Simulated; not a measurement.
Run report: C2H4OSi, geometry relaxation

C2H4OSi, computed with RKS PBE-D4/def2-SVP.

Figures and captions count atoms from 1; the log counts them from 0 in places.

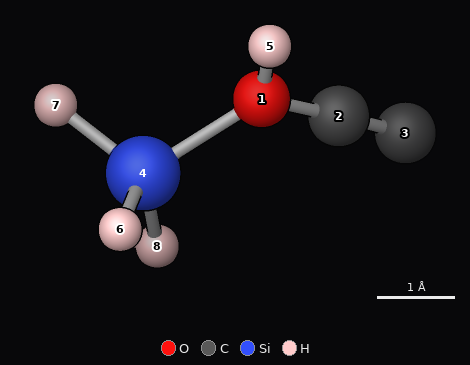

*The structure as given in the input (ball-and-stick view, seen at a tilt; atoms are numbered from 1 in the order of the input).*

Bond lengths as drawn: C–C 1.16 Å, C–O 1.31 Å, H–O 0.97 Å, H–Si 1.48 to 1.49 Å and O–Si 1.85 Å.

**Results in brief**

| quantity | value |
| --- | --- |
| outcome | converged |
| total energy | −12042.7008 eV |
| mean-field energy | −12042.5577 eV |
| dispersion energy | −0.1431 eV |
| SCF solution under orbital rotations | stable |
| largest force (length of the vector) at the end | 0.044 eV/Å |
| dipole moment | 9.44 D |
| hardware | 2 threads of Intel Xeon @ 2.50GHz, 11 GiB of memory available, shared host |
| wall time | 13 s (CPU time 23 s) |
| peak memory | 0.16 GiB |

**The input**
```yaml
crystal:
  periodic: [false, false, false]
  atoms:
    - {symbol: O, position_ang: [0.854741, 0.086262, -0.020352]}
    - {symbol: C, position_ang: [1.180587, -0.622136, 1.028659]}
    - {symbol: C, position_ang: [1.433631, -1.255359, 1.961297]}
    - {symbol: Si, position_ang: [-0.918521, 0.275395, -0.502721]}
    - {symbol: H, position_ang: [1.577731, 0.497144, -0.519713]}
    - {symbol: H, position_ang: [-1.317356, 1.707045, -0.491802]}
    - {symbol: H, position_ang: [-1.151570, -0.257900, -1.870225]}
    - {symbol: H, position_ang: [-1.744197, -0.478727, 0.473531]}
basis:
  gaussian: {orbitals: def2-SVP}
hamiltonian: {xc: pbe, dispersion: d4}
relax: {f_tol: 0.03, max_steps: 250}
```

Launched with:
```bash
dft run in.yaml --threads 2 --pin off --events-out ev --progress --plain --max-ram 4352MiB
```

**What the program printed**
```
Functional definition: PBE
  name "PBE"
  cite "Perdew, Burke & Ernzerhof, Phys. Rev. Lett. 77, 3865 (1996) doi:10.1103/PhysRevLett.77.3865"
  parent pbe
  parameter kappa = 0.804
  parameter beta = 0.06672455060314922
  exchange = pbe_x(kappa = kappa, mu = beta*pi^2/3)
  correlation = pbe_c(beta = beta)
887 factors; their error is unknown
mean field evaluation 1: about -12031.2783 eV, gradient 6.0e1 eV
mean field evaluation 2: about -11865.1713 eV, gradient 1.6e2 eV
mean field evaluation 4: about -12039.9505 eV, gradient 2.6e1 eV
mean field evaluation 8: about -12041.7009 eV, gradient 7.7e-1 eV
mean field evaluation 16: about -12041.6507 eV, gradient 2.1e-3 eV
mean field -12041.65068706 eV, -442.5225006255 hartree, gradient 2.1e-5 eV, S^2 0.000000; 1 other end points of the search recorded, 0 dependent functions left out
the calculation of the forces begins
reference -12041.65071827 eV, -442.5225017723 hartree; 19, 19 occupied and 61, 61 virtual orbitals, 887 factors
relax step   1: F+E_penalty+E_count = -12041.79629067 eV  Δ(F+E_penalty+E_count) = +0.000e0 eV  max|allowed force component| = 9.322e0 eV/Å  Δτ_max = 0.0000 Å  (53 SCF iters, accepted)
these checks for a lower state are left out or cut short: starts, cluster_reference, orbital_swaps, neighbouring_geometries, increment
887 factors; their error is unknown
mean field evaluation 32: about -12042.4811 eV, gradient 3.0e-4 eV
mean field -12042.48106467 eV, -442.5530164399 hartree, gradient 2.2e-5 eV, S^2 0.000000; 0 other end points of the search recorded, 0 dependent functions left out
the calculation of the forces begins
reference -12042.48109534 eV, -442.5530175669 hartree; 19, 19 occupied and 61, 61 virtual orbitals, 887 factors
relax step   2: F+E_penalty+E_count = -12042.62526111 eV  Δ(F+E_penalty+E_count) = -8.290e-1 eV  max|allowed force component| = 1.504e0 eV/Å  Δτ_max = 0.1127 Å  (35 SCF iters, accepted)
these checks for a lower state are left out or cut short: starts, cluster_reference, orbital_swaps, neighbouring_geometries, increment
887 factors; their error is unknown
mean field -12042.54483484 eV, -442.5553599504 hartree, gradient 8.2e-6 eV, S^2 0.000000; 0 other end points of the search recorded, 0 dependent functions left out
the calculation of the forces begins
reference -12042.54486526 eV, -442.5553610683 hartree; 19, 19 occupied and 61, 61 virtual orbitals, 887 factors
relax step   3: F+E_penalty+E_count = -12042.68804353 eV  Δ(F+E_penalty+E_count) = -6.278e-2 eV  max|allowed force component| = 5.768e-1 eV/Å  Δτ_max = 0.0382 Å  (30 SCF iters, accepted)
these checks for a lower state are left out or cut short: starts, cluster_reference, orbital_swaps, neighbouring_geometries, increment
887 factors; their error is unknown
mean field -12042.55570753 eV, -442.5557595145 hartree, gradient 2.2e-5 eV, S^2 0.000000; 0 other end points of the search recorded, 0 dependent functions left out
the calculation of the forces begins
reference -12042.55573780 eV, -442.5557606268 hartree; 19, 19 occupied and 61, 61 virtual orbitals, 887 factors
relax step   4: F+E_penalty+E_count = -12042.69869064 eV  Δ(F+E_penalty+E_count) = -1.065e-2 eV  max|allowed force component| = 1.986e-1 eV/Å  Δτ_max = 0.0116 Å  (29 SCF iters, accepted)
these checks for a lower state are left out or cut short: starts, cluster_reference, orbital_swaps, neighbouring_geometries, increment
887 factors; their error is unknown
mean field -12042.55731887 eV, -442.5558187299 hartree, gradient 2.2e-5 eV, S^2 0.000000; 0 other end points of the search recorded, 0 dependent functions left out
the calculation of the forces begins
reference -12042.55734907 eV, -442.5558198397 hartree; 19, 19 occupied and 61, 61 virtual orbitals, 887 factors
relax step   5: F+E_penalty+E_count = -12042.70041946 eV  Δ(F+E_penalty+E_count) = -1.729e-3 eV  max|allowed force component| = 4.814e-2 eV/Å  Δτ_max = 0.0069 Å  (31 SCF iters, accepted)
these checks for a lower state are left out or cut short: starts, cluster_reference, orbital_swaps, neighbouring_geometries, increment
887 factors; their error is unknown
mean field -12042.55762150 eV, -442.5558298512 hartree, gradient 2.2e-5 eV, S^2 0.000000; 0 other end points of the search recorded, 0 dependent functions left out
the calculation of the forces begins
reference -12042.55765168 eV, -442.5558309604 hartree; 19, 19 occupied and 61, 61 virtual orbitals, 887 factors
relax step   6: F+E_penalty+E_count = -12042.70075115 eV  Δ(F+E_penalty+E_count) = -3.317e-4 eV  max|allowed force component| = 2.763e-2 eV/Å  Δτ_max = 0.0051 Å  (31 SCF iters, accepted)
887 factors; their error is unknown
mean field evaluation 64: about -12042.5576 eV, gradient 2.2e-5 eV
```

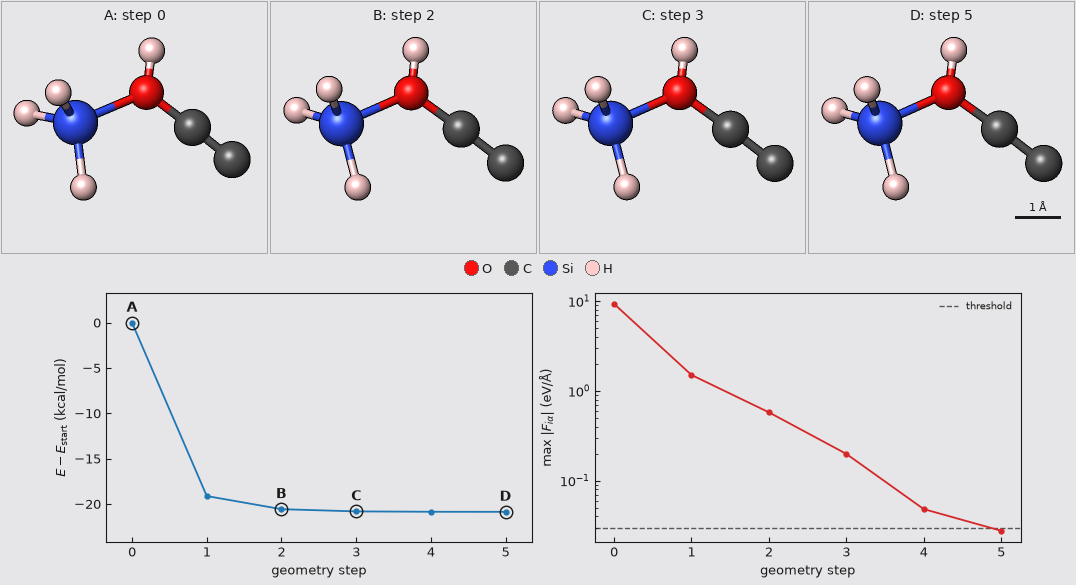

*Frames of the relaxation (ball-and-stick view, seen at a tilt) above the curves, on which the letters mark them (the first geometry is step 0 here and step 1 in the log).*

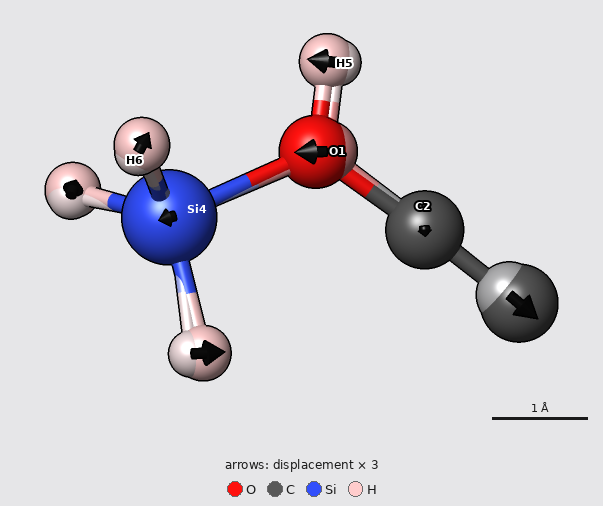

*Start (faint) and end (solid) with the displacements as black arrows, magnified 3 times (ball-and-stick view, seen at a tilt). The two geometries are laid on each other by the best rigid fit.*

C3 moves most after the best rigid fit: 0.14 Å. By element the largest moves are C 0.14 Å, H 0.13 Å, O 0.12 Å, Si 0.07 Å. Distances before and after: O1–C2 1.307 → 1.426 Å, C2–C3 1.155 → 1.266 Å, O1–Si4 1.847 → 1.800 Å, O1–H5 0.970 → 0.987 Å. Among the angles that change: O1–Si4–H8 108.1° → 101.8°, H6–Si4–H8 109.6° → 115.7°, O1–Si4–H6 110.7° → 105.1°. The energy falls by 20.9 kcal/mol in 5 geometry steps. The largest force component goes from 9.3 to 0.028 eV/Å. (Atoms are counted from 1 in the order of the input.)

```
mean field -12042.55762150 eV, -442.5558298512 hartree, gradient 2.2e-5 eV, S^2 0.000000; 1 other end points of the search recorded, 0 dependent functions left out
the calculation of the forces begins
reference -12042.55765168 eV, -442.5558309604 hartree; 19, 19 occupied and 61, 61 virtual orbitals, 887 factors
Total energy: -12042.70078134 eV, -442.5610908784 hartree
Atom 0 at     0.757137     0.121537    -0.082276 Å, force    -0.008968    -0.003637     0.004289 eV/Å
Atom 1 at     1.156526    -0.641966     1.054036 Å, force     0.027634     0.020925    -0.026831 eV/Å
Atom 2 at     1.460491    -1.330817     2.072214 Å, force    -0.017112    -0.001719     0.000556 eV/Å
Atom 3 at    -0.979486     0.286353    -0.525665 Å, force    -0.018695    -0.002146     0.000804 eV/Å
Atom 4 at     1.496114     0.537782    -0.587387 Å, force     0.011238    -0.012302     0.018872 eV/Å
Atom 5 at    -1.252677     1.757077    -0.494885 Å, force     0.001128     0.001412     0.000640 eV/Å
Atom 6 at    -1.082461    -0.264471    -1.912967 Å, force     0.001331    -0.000943    -0.001010 eV/Å
Atom 7 at    -1.640597    -0.513771     0.535603 Å, force     0.003443    -0.001591     0.002680 eV/Å
Dipole moment:    -0.775029     0.993389    -1.509191 e Å
```

**Trajectory as extended XYZ (Å, eV, eV/Å), 6 frames, from step=1 to step=6**
```
8
Properties=species:S:1:pos:R:3:forces:R:3 step=1 energy=-12041.79629
O     0.8547    0.0863   -0.0204   -2.2146   1.8101  -2.8451
C     1.1806   -0.6221    1.0287   -1.4785   4.0716  -5.9786
C     1.4336   -1.2554    1.9613    2.5551  -6.3269   9.3224
Si   -0.9185    0.2754   -0.5027   -0.6475  -0.0406  -0.0192
H     1.5777    0.4971   -0.5197    0.7402   0.4469  -0.5486
H    -1.3174    1.7070   -0.4918    0.3289   0.3191   0.0762
H    -1.1516   -0.2579   -1.8702    0.3671  -0.1413  -0.2462
H    -1.7442   -0.4787    0.4735    0.3492  -0.1389   0.2390
8
Properties=species:S:1:pos:R:3:forces:R:3 step=2 energy=-12042.62526
O     0.7822    0.1062   -0.0575   -1.1089   0.9619  -1.5038
C     1.1467   -0.6236    1.0267    0.4078  -0.6006   0.9049
C     1.4464   -1.3061    2.0353    0.1738  -0.4389   0.6466
Si   -0.9862    0.2828   -0.5214    0.1450  -0.0764   0.1266
H     1.5053    0.5299   -0.5750    0.2123   0.0890  -0.1015
H    -1.2429    1.7630   -0.4795    0.0245  -0.1155  -0.0328
H    -1.0708   -0.2798   -1.9124    0.0085   0.0719   0.0981
H    -1.6656   -0.5207    0.5426    0.1370   0.1085  -0.1381
8
Properties=species:S:1:pos:R:3:forces:R:3 step=3 energy=-12042.68804
O     0.7668    0.1121   -0.0677   -0.5188   0.3611  -0.5768
C     1.1530   -0.6386    1.0489    0.1975  -0.2099   0.3225
C     1.4634   -1.3248    2.0639    0.0060  -0.0636   0.0917
Si   -0.9924    0.2856   -0.5261    0.2921  -0.0356   0.0860
H     1.4926    0.5379   -0.5880    0.0413  -0.0524   0.0796
H    -1.2460    1.7617   -0.4959   -0.0135  -0.0374   0.0032
H    -1.0754   -0.2644   -1.9171   -0.0173   0.0080   0.0349
H    -1.6471   -0.5178    0.5406    0.0128   0.0299  -0.0411
8
Properties=species:S:1:pos:R:3:forces:R:3 step=4 energy=-12042.69869
O     0.7600    0.1170   -0.0755   -0.1986   0.1168  -0.1902
C     1.1551   -0.6433    1.0558    0.0974  -0.0537   0.0877
C     1.4660   -1.3310    2.0731   -0.0318   0.0225  -0.0356
Si   -0.9852    0.2876   -0.5281    0.1416  -0.0286   0.0577
H     1.4910    0.5394   -0.5903    0.0168  -0.0568   0.0829
H    -1.2508    1.7595   -0.4962   -0.0058   0.0022  -0.0016
H    -1.0805   -0.2638   -1.9155   -0.0056   0.0001  -0.0031
H    -1.6406   -0.5137    0.5355   -0.0141  -0.0027   0.0021
8
Properties=species:S:1:pos:R:3:forces:R:3 step=5 energy=-12042.70042
O     0.7561    0.1201   -0.0803   -0.0265   0.0216  -0.0337
C     1.1550   -0.6429    1.0553    0.0481   0.0085  -0.0067
C     1.4634   -1.3310    2.0729   -0.0235   0.0080  -0.0141
Si   -0.9802    0.2866   -0.5261   -0.0052  -0.0088   0.0118
H     1.4916    0.5388   -0.5894    0.0188  -0.0292   0.0439
H    -1.2506    1.7577   -0.4957   -0.0036   0.0041   0.0012
H    -1.0804   -0.2637   -1.9136   -0.0030  -0.0029  -0.0037
H    -1.6399   -0.5138    0.5357   -0.0053  -0.0013   0.0012
8
Properties=species:S:1:pos:R:3:forces:R:3 step=6 energy=-12042.70075
O     0.7571    0.1215   -0.0823   -0.0090  -0.0036   0.0043
C     1.1565   -0.6420    1.0540    0.0276   0.0209  -0.0268
C     1.4605   -1.3308    2.0722   -0.0171  -0.0017   0.0006
Si   -0.9795    0.2864   -0.5257   -0.0187  -0.0021   0.0008
H     1.4961    0.5378   -0.5874    0.0112  -0.0123   0.0189
H    -1.2527    1.7571   -0.4949    0.0011   0.0014   0.0006
H    -1.0825   -0.2645   -1.9130    0.0013  -0.0009  -0.0010
H    -1.6406   -0.5138    0.5356    0.0034  -0.0016   0.0027
```

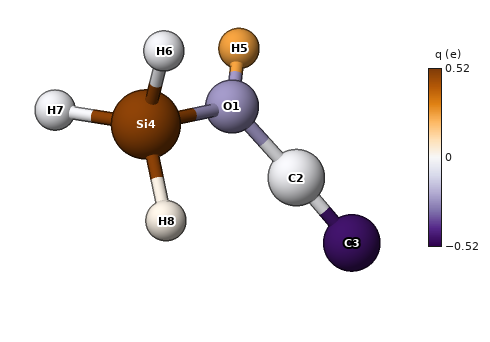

*Mulliken charges, as the colour of each atom (ball-and-stick view, seen at a tilt; atoms are numbered from 1 in the order of the input).*

By element: O −0.24, C −0.46 to −0.02, Si +0.50 and H −0.03 to +0.25 e.
